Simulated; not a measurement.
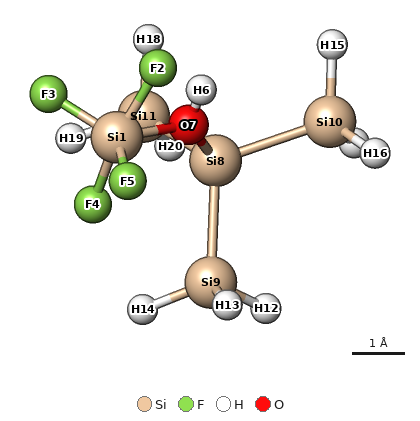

**Figure 1.** The structure as given in the input (ball-and-stick view, seen at a tilt; atoms are numbered from 1 in the order of the input).

# Geometry relaxation of Si5H10OF4 (part 1 of 2)

The run: geometry relaxation of Si5H10OF4. Method and program: RKS PBE0-D4/def2-TZVP.

The geometry is a transition state displaced along its imaginary mode. The reaction was set up to form Si1–O7 and F2–H6 and to break Si1–F2 and H6–O7 (atoms counted from 1 in the order of the input); sticks are drawn by distance alone. Figures and captions count atoms from 1; the log counts them from 0 in places.

## Input file
```yaml
crystal:
  periodic: [false, false, false]
  atoms:
    - {symbol: Si, position_ang: [-1.575610, 1.882633, -1.127875]}
    - {symbol: F, position_ang: [-1.223493, 3.168939, -0.118561]}
    - {symbol: F, position_ang: [-0.932813, 2.611725, -2.375237]}
    - {symbol: F, position_ang: [-1.657855, 0.400821, -1.854913]}
    - {symbol: F, position_ang: [-3.120782, 1.963967, -0.816688]}
    - {symbol: H, position_ang: [-0.414919, 1.933292, 0.466364]}
    - {symbol: O, position_ang: [-0.479528, 1.177954, 0.087912]}
    - {symbol: Si, position_ang: [0.356720, -0.370622, 0.297818]}
    - {symbol: Si, position_ang: [-1.169419, -2.128384, -0.018436]}
    - {symbol: Si, position_ang: [1.109028, -0.288422, 2.509285]}
    - {symbol: Si, position_ang: [2.135395, -0.459564, -1.224673]}
    - {symbol: H, position_ang: [-0.682699, -3.254041, 0.832634]}
    - {symbol: H, position_ang: [-2.510117, -1.704819, 0.450599]}
    - {symbol: H, position_ang: [-1.207459, -2.573572, -1.430590]}
    - {symbol: H, position_ang: [1.916941, 0.939562, 2.727150]}
    - {symbol: H, position_ang: [-0.037724, -0.302489, 3.453238]}
    - {symbol: H, position_ang: [1.954389, -1.490590, 2.724648]}
    - {symbol: H, position_ang: [3.079201, 0.662881, -0.986524]}
    - {symbol: H, position_ang: [1.626188, -0.416835, -2.616062]}
    - {symbol: H, position_ang: [2.834657, -1.752332, -0.980089]}
basis:
  gaussian: {orbitals: def2-TZVP}
hamiltonian: {xc: pbe0, dispersion: d4}
relax: {f_tol: 0.005, max_steps: 200}
```

Hardware: 4 CPU threads and a GPU, shared host.

Launch command:
```bash
dft run in.yaml --threads 4 --pin off --events-out ev --progress --plain --max-ram 66560MiB --backend cuda --devices 0, --max-vram 37GiB
```

## Output
```
Functional definition: PBE0
  name "PBE0"
  cite "Adamo & Barone, J. Chem. Phys. 110, 6158 (1999) doi:10.1063/1.478522"
  cite "Perdew, Burke & Ernzerhof, Phys. Rev. Lett. 77, 3865 (1996) doi:10.1103/PhysRevLett.77.3865"
  parent pbe
  parameter a = 0.25
  parameter kappa = 0.804
  parameter beta = 0.06672455060314922
  exchange = (1 - a)*pbe_x(kappa = kappa, mu = beta*pi^2/3) + a*exact_x
  correlation = pbe_c(beta = beta)
2555 factors; their error is unknown
mean field evaluation 1: about -52442.7733 eV, gradient 7.4e1 eV
mean field evaluation 2: about -52437.1264 eV, gradient 9.9e1 eV
mean field evaluation 4: about -52450.3109 eV, gradient 2.9e0 eV
mean field evaluation 8: about -52450.3294 eV, gradient 4.0e-2 eV
mean field evaluation 16: about -52450.5400 eV, gradient 1.0e-4 eV
mean field -52450.54002068 eV, -1927.5217935069 hartree, gradient 4.9e-5 eV, S^2 0.000000; 0 other end points of the search recorded, 0 dependent functions left out
the calculation of the forces begins
reference -52450.54006969 eV, -1927.5217953083 hartree; 62, 62 occupied and 338, 338 virtual orbitals, 2555 factors
relax step   1: F+E_penalty+E_count = -52451.12421320 eV  Δ(F+E_penalty+E_count) = +0.000e0 eV  max|allowed force component| = 9.422e0 eV/Å  Δτ_max = 0.0000 Å  (29 SCF iters, accepted)
these checks for a lower state are left out or cut short: starts, cluster_reference, orbital_swaps, neighbouring_geometries, increment
2555 factors; their error is unknown
mean field -52451.20060948 eV, -1927.5460696976 hartree, gradient 1.6e-5 eV, S^2 0.000000; 0 other end points of the search recorded, 0 dependent functions left out
the calculation of the forces begins
reference -52451.20065843 eV, -1927.5460714966 hartree; 62, 62 occupied and 338, 338 virtual orbitals, 2555 factors
relax step   2: F+E_penalty+E_count = -52451.78687689 eV  Δ(F+E_penalty+E_count) = -6.627e-1 eV  max|allowed force component| = 1.302e0 eV/Å  Δτ_max = 0.0961 Å  (31 SCF iters, accepted)
[... from here on the SCF iterations and repeated set-up lines of each step are left out, up to the last step ...]
relax step   3: F+E_penalty+E_count = -52451.86731586 eV  Δ(F+E_penalty+E_count) = -8.044e-2 eV  max|allowed force component| = 5.155e-1 eV/Å  Δτ_max = 0.0724 Å  (32 SCF iters, accepted)
relax step   4: F+E_penalty+E_count = -52451.93433630 eV  Δ(F+E_penalty+E_count) = -6.702e-2 eV  max|allowed force component| = 8.956e-1 eV/Å  Δτ_max = 0.1015 Å  (31 SCF iters, accepted)
relax step   5: F+E_penalty+E_count = -52451.93519360 eV  Δ(F+E_penalty+E_count) = -8.573e-4 eV  max|allowed force component| = 8.515e-1 eV/Å  Δτ_max = 0.2000 Å  (37 SCF iters, accepted)
relax step   6: F+E_penalty+E_count = -52451.98372446 eV  Δ(F+E_penalty+E_count) = -4.853e-2 eV  max|allowed force component| = 2.559e-1 eV/Å  Δτ_max = 0.1034 Å  (31 SCF iters, accepted)
relax step   7: F+E_penalty+E_count = -52451.98780038 eV  Δ(F+E_penalty+E_count) = -4.076e-3 eV  max|allowed force component| = 1.627e-1 eV/Å  Δτ_max = 0.0642 Å  (32 SCF iters, accepted)
relax step   8: F+E_penalty+E_count = -52451.98984064 eV  Δ(F+E_penalty+E_count) = -2.040e-3 eV  max|allowed force component| = 8.986e-2 eV/Å  Δτ_max = 0.0475 Å  (32 SCF iters, accepted)
relax step   9: F+E_penalty+E_count = -52451.99055126 eV  Δ(F+E_penalty+E_count) = -7.106e-4 eV  max|allowed force component| = 1.432e-1 eV/Å  Δτ_max = 0.1010 Å  (30 SCF iters, accepted)
relax step  10: F+E_penalty+E_count = -52451.99167873 eV  Δ(F+E_penalty+E_count) = -1.127e-3 eV  max|allowed force component| = 4.584e-2 eV/Å  Δτ_max = 0.0191 Å  (32 SCF iters, accepted)
relax step  11: F+E_penalty+E_count = -52451.99226658 eV  Δ(F+E_penalty+E_count) = -5.879e-4 eV  max|allowed force component| = 5.413e-2 eV/Å  Δτ_max = 0.0292 Å  (32 SCF iters, accepted)
relax step  12: F+E_penalty+E_count = -52451.99281983 eV  Δ(F+E_penalty+E_count) = -5.533e-4 eV  max|allowed force component| = 2.952e-2 eV/Å  Δτ_max = 0.0125 Å  (32 SCF iters, accepted)
relax step  13: F+E_penalty+E_count = -52451.99304743 eV  Δ(F+E_penalty+E_count) = -2.276e-4 eV  max|allowed force component| = 3.900e-2 eV/Å  Δτ_max = 0.0303 Å  (32 SCF iters, accepted)
relax step  14: F+E_penalty+E_count = -52451.99356467 eV  Δ(F+E_penalty+E_count) = -5.172e-4 eV  max|allowed force component| = 4.318e-2 eV/Å  Δτ_max = 0.0675 Å  (31 SCF iters, accepted)
relax step  15: F+E_penalty+E_count = -52451.99383980 eV  Δ(F+E_penalty+E_count) = -2.751e-4 eV  max|allowed force component| = 5.252e-2 eV/Å  Δτ_max = 0.0283 Å  (32 SCF iters, accepted)
relax step  16: F+E_penalty+E_count = -52451.99437729 eV  Δ(F+E_penalty+E_count) = -5.375e-4 eV  max|allowed force component| = 9.888e-2 eV/Å  Δτ_max = 0.0710 Å  (32 SCF iters, accepted)
relax step  17: F+E_penalty+E_count = -52451.99479100 eV  Δ(F+E_penalty+E_count) = -4.137e-4 eV  max|allowed force component| = 1.346e-1 eV/Å  Δτ_max = 0.0485 Å  (32 SCF iters, accepted)
relax step  18: F+E_penalty+E_count = -52451.99500099 eV  Δ(F+E_penalty+E_count) = -2.100e-4 eV  max|allowed force component| = 3.007e-1 eV/Å  Δτ_max = 0.1029 Å  (31 SCF iters, accepted)
relax step  19: F+E_penalty+E_count = -52451.99523236 eV  Δ(F+E_penalty+E_count) = -2.314e-4 eV  max|allowed force component| = 2.644e-1 eV/Å  Δτ_max = 0.0270 Å  (32 SCF iters, accepted)
relax step  20: F+E_penalty+E_count = -52452.00541137 eV  Δ(F+E_penalty+E_count) = -1.018e-2 eV  max|allowed force component| = 1.744e-1 eV/Å  Δτ_max = 0.2000 Å  (31 SCF iters, accepted)
relax step  21: F+E_penalty+E_count = -52452.01266814 eV  Δ(F+E_penalty+E_count) = -7.257e-3 eV  max|allowed force component| = 6.137e-1 eV/Å  Δτ_max = 0.1960 Å  (30 SCF iters, accepted)
relax step  22: F+E_penalty+E_count = -52452.02169781 eV  Δ(F+E_penalty+E_count) = -9.030e-3 eV  max|allowed force component| = 5.927e-1 eV/Å  Δτ_max = 0.0686 Å  (31 SCF iters, accepted)
relax step  23: F+E_penalty+E_count = -52452.06487339 eV  Δ(F+E_penalty+E_count) = -4.318e-2 eV  max|allowed force component| = 6.240e-1 eV/Å  Δτ_max = 0.2000 Å  (31 SCF iters, accepted)
relax step  24: F+E_penalty+E_count = -52452.12653914 eV  Δ(F+E_penalty+E_count) = -6.167e-2 eV  max|allowed force component| = 6.773e-1 eV/Å  Δτ_max = 0.1949 Å  (31 SCF iters, accepted)
relax step  25: F+E_penalty+E_count = -52452.19752972 eV  Δ(F+E_penalty+E_count) = -7.099e-2 eV  max|allowed force component| = 7.487e-1 eV/Å  Δτ_max = 0.1926 Å  (30 SCF iters, accepted)
relax step  26: F+E_penalty+E_count = -52452.29419796 eV  Δ(F+E_penalty+E_count) = -9.667e-2 eV  max|allowed force component| = 4.881e-1 eV/Å  Δτ_max = 0.2000 Å  (30 SCF iters, accepted)
relax step  27: F+E_penalty+E_count = -52452.36417000 eV  Δ(F+E_penalty+E_count) = -6.997e-2 eV  max|allowed force component| = 2.920e-1 eV/Å  Δτ_max = 0.2000 Å  (30 SCF iters, accepted)
relax step  28: F+E_penalty+E_count = -52452.38792614 eV  Δ(F+E_penalty+E_count) = -2.376e-2 eV  max|allowed force component| = 3.108e-1 eV/Å  Δτ_max = 0.1063 Å  (31 SCF iters, accepted)
relax step  29: F+E_penalty+E_count = -52452.30355040 eV  Δ(F+E_penalty+E_count) = +8.438e-2 eV  max|allowed force component| = 2.446e0 eV/Å  Δτ_max = 0.1964 Å  (37 SCF iters, rejected (line search))
relax step  30: F+E_penalty+E_count = -52452.40917991 eV  Δ(F+E_penalty+E_count) = -2.125e-2 eV  max|allowed force component| = 5.875e-2 eV/Å  Δτ_max = 0.0956 Å  (31 SCF iters, accepted)
relax step  31: F+E_penalty+E_count = -52452.41596154 eV  Δ(F+E_penalty+E_count) = -6.782e-3 eV  max|allowed force component| = 4.787e-1 eV/Å  Δτ_max = 0.0973 Å  (31 SCF iters, accepted)
relax step  32: F+E_penalty+E_count = -52452.42123979 eV  Δ(F+E_penalty+E_count) = -5.278e-3 eV  max|allowed force component| = 1.737e-1 eV/Å  Δτ_max = 0.0689 Å  (33 SCF iters, accepted)
relax step  33: F+E_penalty+E_count = -52452.42514396 eV  Δ(F+E_penalty+E_count) = -3.904e-3 eV  max|allowed force component| = 7.671e-2 eV/Å  Δτ_max = 0.0442 Å  (33 SCF iters, accepted)
relax step  34: F+E_penalty+E_count = -52452.42571769 eV  Δ(F+E_penalty+E_count) = -5.737e-4 eV  max|allowed force component| = 8.029e-2 eV/Å  Δτ_max = 0.0429 Å  (32 SCF iters, accepted)
relax step  35: F+E_penalty+E_count = -52452.42714742 eV  Δ(F+E_penalty+E_count) = -1.430e-3 eV  max|allowed force component| = 1.208e-1 eV/Å  Δτ_max = 0.0465 Å  (32 SCF iters, accepted)
relax step  36: F+E_penalty+E_count = -52452.42908564 eV  Δ(F+E_penalty+E_count) = -1.938e-3 eV  max|allowed force component| = 8.368e-2 eV/Å  Δτ_max = 0.0290 Å  (32 SCF iters, accepted)
relax step  37: F+E_penalty+E_count = -52452.42958375 eV  Δ(F+E_penalty+E_count) = -4.981e-4 eV  max|allowed force component| = 6.654e-2 eV/Å  Δτ_max = 0.0231 Å  (32 SCF iters, accepted)
relax step  38: F+E_penalty+E_count = -52452.42991433 eV  Δ(F+E_penalty+E_count) = -3.306e-4 eV  max|allowed force component| = 4.029e-2 eV/Å  Δτ_max = 0.0212 Å  (32 SCF iters, accepted)
relax step  39: F+E_penalty+E_count = -52452.43024391 eV  Δ(F+E_penalty+E_count) = -3.296e-4 eV  max|allowed force component| = 2.295e-2 eV/Å  Δτ_max = 0.0327 Å  (32 SCF iters, accepted)
relax step  40: F+E_penalty+E_count = -52452.43042039 eV  Δ(F+E_penalty+E_count) = -1.765e-4 eV  max|allowed force component| = 3.341e-2 eV/Å  Δτ_max = 0.0214 Å  (32 SCF iters, accepted)
relax step  41: F+E_penalty+E_count = -52452.43066311 eV  Δ(F+E_penalty+E_count) = -2.427e-4 eV  max|allowed force component| = 6.045e-2 eV/Å  Δτ_max = 0.0262 Å  (32 SCF iters, accepted)
relax step  42: F+E_penalty+E_count = -52452.43092262 eV  Δ(F+E_penalty+E_count) = -2.595e-4 eV  max|allowed force component| = 7.679e-2 eV/Å  Δτ_max = 0.0434 Å  (32 SCF iters, accepted)
relax step  43: F+E_penalty+E_count = -52452.43103949 eV  Δ(F+E_penalty+E_count) = -1.169e-4 eV  max|allowed force component| = 9.068e-2 eV/Å  Δτ_max = 0.0352 Å  (33 SCF iters, accepted)
relax step  44: F+E_penalty+E_count = -52452.43140943 eV  Δ(F+E_penalty+E_count) = -3.699e-4 eV  max|allowed force component| = 8.667e-2 eV/Å  Δτ_max = 0.0223 Å  (32 SCF iters, accepted)
relax step  45: F+E_penalty+E_count = -52452.43177474 eV  Δ(F+E_penalty+E_count) = -3.653e-4 eV  max|allowed force component| = 6.102e-2 eV/Å  Δτ_max = 0.0256 Å  (31 SCF iters, accepted)
relax step  46: F+E_penalty+E_count = -52452.43223689 eV  Δ(F+E_penalty+E_count) = -4.621e-4 eV  max|allowed force component| = 6.275e-2 eV/Å  Δτ_max = 0.0529 Å  (32 SCF iters, accepted)
relax step  47: F+E_penalty+E_count = -52452.43260423 eV  Δ(F+E_penalty+E_count) = -3.673e-4 eV  max|allowed force component| = 9.921e-2 eV/Å  Δτ_max = 0.0627 Å  (32 SCF iters, accepted)
relax step  48: F+E_penalty+E_count = -52452.43303971 eV  Δ(F+E_penalty+E_count) = -4.355e-4 eV  max|allowed force component| = 8.241e-2 eV/Å  Δτ_max = 0.0227 Å  (32 SCF iters, accepted)
relax step  49: F+E_penalty+E_count = -52452.43388679 eV  Δ(F+E_penalty+E_count) = -8.471e-4 eV  max|allowed force component| = 8.588e-2 eV/Å  Δτ_max = 0.0722 Å  (32 SCF iters, accepted)
relax step  50: F+E_penalty+E_count = -52452.43393193 eV  Δ(F+E_penalty+E_count) = -4.515e-5 eV  max|allowed force component| = 1.324e-1 eV/Å  Δτ_max = 0.0811 Å  (31 SCF iters, accepted)
relax step  51: F+E_penalty+E_count = -52452.43502999 eV  Δ(F+E_penalty+E_count) = -1.098e-3 eV  max|allowed force component| = 1.342e-1 eV/Å  Δτ_max = 0.0430 Å  (32 SCF iters, accepted)
relax step  52: F+E_penalty+E_count = -52452.43587508 eV  Δ(F+E_penalty+E_count) = -8.451e-4 eV  max|allowed force component| = 8.140e-2 eV/Å  Δτ_max = 0.0233 Å  (32 SCF iters, accepted)
relax step  53: F+E_penalty+E_count = -52452.43706443 eV  Δ(F+E_penalty+E_count) = -1.189e-3 eV  max|allowed force component| = 2.981e-2 eV/Å  Δτ_max = 0.0597 Å  (32 SCF iters, accepted)
relax step  54: F+E_penalty+E_count = -52452.43713259 eV  Δ(F+E_penalty+E_count) = -6.816e-5 eV  max|allowed force component| = 2.080e-1 eV/Å  Δτ_max = 0.1602 Å  (30 SCF iters, accepted)
relax step  55: F+E_penalty+E_count = -52452.43922940 eV  Δ(F+E_penalty+E_count) = -2.097e-3 eV  max|allowed force component| = 5.516e-2 eV/Å  Δτ_max = 0.0269 Å  (33 SCF iters, accepted)
relax step  56: F+E_penalty+E_count = -52452.43915819 eV  Δ(F+E_penalty+E_count) = +7.122e-5 eV  max|allowed force component| = 7.953e-2 eV/Å  Δτ_max = 0.0727 Å  (32 SCF iters, rejected (line search))
relax step  57: F+E_penalty+E_count = -52452.44027526 eV  Δ(F+E_penalty+E_count) = -1.046e-3 eV  max|allowed force component| = 2.009e-2 eV/Å  Δτ_max = 0.0363 Å  (32 SCF iters, accepted)
relax step  58: F+E_penalty+E_count = -52452.44078795 eV  Δ(F+E_penalty+E_count) = -5.127e-4 eV  max|allowed force component| = 7.258e-2 eV/Å  Δτ_max = 0.0977 Å  (31 SCF iters, accepted)
relax step  59: F+E_penalty+E_count = -52452.43981381 eV  Δ(F+E_penalty+E_count) = +9.741e-4 eV  max|allowed force component| = 2.631e-1 eV/Å  Δτ_max = 0.1444 Å  (30 SCF iters, rejected (line search))
relax step  60: F+E_penalty+E_count = -52452.44206183 eV  Δ(F+E_penalty+E_count) = -1.274e-3 eV  max|allowed force component| = 6.926e-2 eV/Å  Δτ_max = 0.0705 Å  (32 SCF iters, accepted)
relax step  61: F+E_penalty+E_count = -52452.44414839 eV  Δ(F+E_penalty+E_count) = -2.087e-3 eV  max|allowed force component| = 4.894e-2 eV/Å  Δτ_max = 0.0504 Å  (32 SCF iters, accepted)
relax step  62: F+E_penalty+E_count = -52452.44499441 eV  Δ(F+E_penalty+E_count) = -8.460e-4 eV  max|allowed force component| = 9.497e-2 eV/Å  Δτ_max = 0.0592 Å  (32 SCF iters, accepted)
relax step  63: F+E_penalty+E_count = -52452.44565648 eV  Δ(F+E_penalty+E_count) = -6.621e-4 eV  max|allowed force component| = 9.131e-2 eV/Å  Δτ_max = 0.0394 Å  (31 SCF iters, accepted)
relax step  64: F+E_penalty+E_count = -52452.44662939 eV  Δ(F+E_penalty+E_count) = -9.729e-4 eV  max|allowed force component| = 1.006e-1 eV/Å  Δτ_max = 0.0791 Å  (32 SCF iters, accepted)
relax step  65: F+E_penalty+E_count = -52452.44719415 eV  Δ(F+E_penalty+E_count) = -5.648e-4 eV  max|allowed force component| = 8.666e-2 eV/Å  Δτ_max = 0.0380 Å  (31 SCF iters, accepted)
relax step  66: F+E_penalty+E_count = -52452.44787412 eV  Δ(F+E_penalty+E_count) = -6.800e-4 eV  max|allowed force component| = 5.709e-2 eV/Å  Δτ_max = 0.0635 Å  (32 SCF iters, accepted)
relax step  67: F+E_penalty+E_count = -52452.44754563 eV  Δ(F+E_penalty+E_count) = +3.285e-4 eV  max|allowed force component| = 7.861e-2 eV/Å  Δτ_max = 0.0754 Å  (33 SCF iters, rejected (line search))
relax step  68: F+E_penalty+E_count = -52452.44841107 eV  Δ(F+E_penalty+E_count) = -5.370e-4 eV  max|allowed force component| = 3.323e-2 eV/Å  Δτ_max = 0.0359 Å  (33 SCF iters, accepted)
relax step  69: F+E_penalty+E_count = -52452.44850087 eV  Δ(F+E_penalty+E_count) = -8.979e-5 eV  max|allowed force component| = 4.393e-2 eV/Å  Δτ_max = 0.0300 Å  (33 SCF iters, accepted)
relax step  70: F+E_penalty+E_count = -52452.44872549 eV  Δ(F+E_penalty+E_count) = -2.246e-4 eV  max|allowed force component| = 2.665e-2 eV/Å  Δτ_max = 0.0078 Å  (35 SCF iters, accepted)
relax step  71: F+E_penalty+E_count = -52452.44877904 eV  Δ(F+E_penalty+E_count) = -5.354e-5 eV  max|allowed force component| = 2.219e-2 eV/Å  Δτ_max = 0.0049 Å  (24 SCF iters, accepted)
relax step  72: F+E_penalty+E_count = -52452.44886202 eV  Δ(F+E_penalty+E_count) = -8.299e-5 eV  max|allowed force component| = 1.045e-2 eV/Å  Δτ_max = 0.0153 Å  (34 SCF iters, accepted)
relax step  73: F+E_penalty+E_count = -52452.44889096 eV  Δ(F+E_penalty+E_count) = -2.893e-5 eV  max|allowed force component| = 1.115e-2 eV/Å  Δτ_max = 0.0088 Å  (26 SCF iters, accepted)
relax step  74: F+E_penalty+E_count = -52452.44891597 eV  Δ(F+E_penalty+E_count) = -2.502e-5 eV  max|allowed force component| = 7.781e-3 eV/Å  Δτ_max = 0.0097 Å  (25 SCF iters, accepted)
relax step  75: F+E_penalty+E_count = -52452.44893261 eV  Δ(F+E_penalty+E_count) = -1.663e-5 eV  max|allowed force component| = 6.645e-3 eV/Å  Δτ_max = 0.0121 Å  (34 SCF iters, accepted)
relax step  76: F+E_penalty+E_count = -52452.44894708 eV  Δ(F+E_penalty+E_count) = -1.448e-5 eV  max|allowed force component| = 5.863e-3 eV/Å  Δτ_max = 0.0072 Å  (24 SCF iters, accepted)
relax step  77: F+E_penalty+E_count = -52452.44895305 eV  Δ(F+E_penalty+E_count) = -5.966e-6 eV  max|allowed force component| = 5.420e-3 eV/Å  Δτ_max = 0.0045 Å  (24 SCF iters, accepted)
these checks for a lower state are left out or cut short: starts, cluster_reference, orbital_swaps, neighbouring_geometries, increment
2555 factors; their error is unknown
mean field -52451.87804810 eV, -1927.5709651078 hartree, gradient 8.6e-5 eV, S^2 0.000000; 0 other end points of the search recorded, 0 dependent functions left out
the calculation of the forces begins
reference -52451.87809904 eV, -1927.5709669798 hartree; 62, 62 occupied and 338, 338 virtual orbitals, 2555 factors
relax step  78: F+E_penalty+E_count = -52452.44895825 eV  Δ(F+E_penalty+E_count) = -5.200e-6 eV  max|allowed force component| = 3.981e-3 eV/Å  Δτ_max = 0.0020 Å  (22 SCF iters, accepted)
```

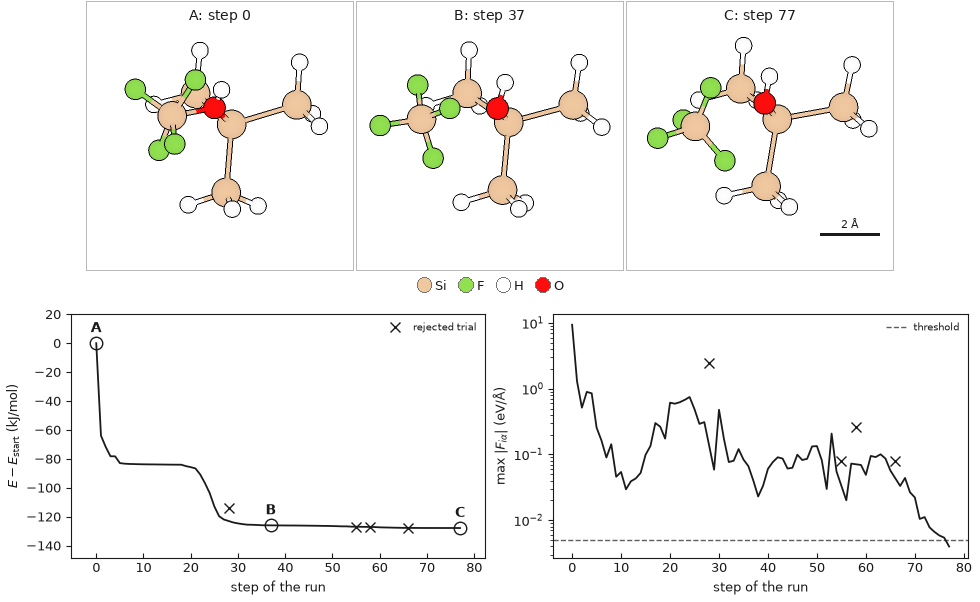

**Figure 2.** Frames of the relaxation (ball-and-stick view, seen at a tilt) above the curves, on which the letters mark them (the first geometry is step 0 here and step 1 in the log).

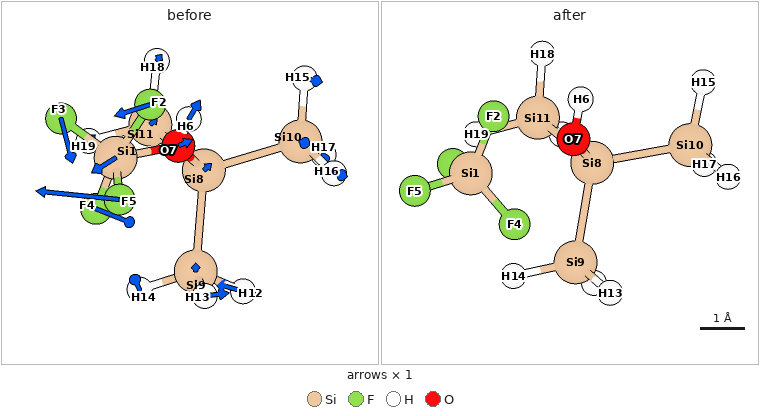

**Figure 3.** Before (left) and after (right) the relaxation, at one scale (ball-and-stick view, seen at a tilt). The blue arrows give the displacements, at true length. Over 77 geometry steps the energy falls by 127.8 kJ/mol. The largest force component goes from 9.4 to 0.004 eV/Å. The line search rejected the trial steps at points 28, 55, 58, 66 (counted from 0) and went back. The atom that moves furthest after the best rigid fit is F5 (1.97 Å). By element the largest moves are F 1.97 Å, H 0.93 Å, Si 0.78 Å, O 0.38 Å. Distances before and after: Si1–O7 1.782 → 2.853 Å, H6–O7 0.847 → 0.960 Å, Si1–F2 1.673 → 1.565 Å, O7–Si8 1.772 → 1.676 Å. Bonds break: Si1–O7 (1.78 → 2.85 Å). Among the angles that change: F2–Si1–F4 164.9° → 112.4°, F2–Si1–F3 92.1° → 111.5°, H6–O7–Si8 133.6° → 117.0°. (Atoms are counted from 1 in the order of the input.)

Timing: the PBE0-D4/def2-TZVP run behind this (20 atoms in its input) took 2.8 min of wall time on one NVIDIA H100 GPU, with 4 threads of AMD EPYC 7R13. The machine and GPU were shared, so the time is rough. The program was a development build.
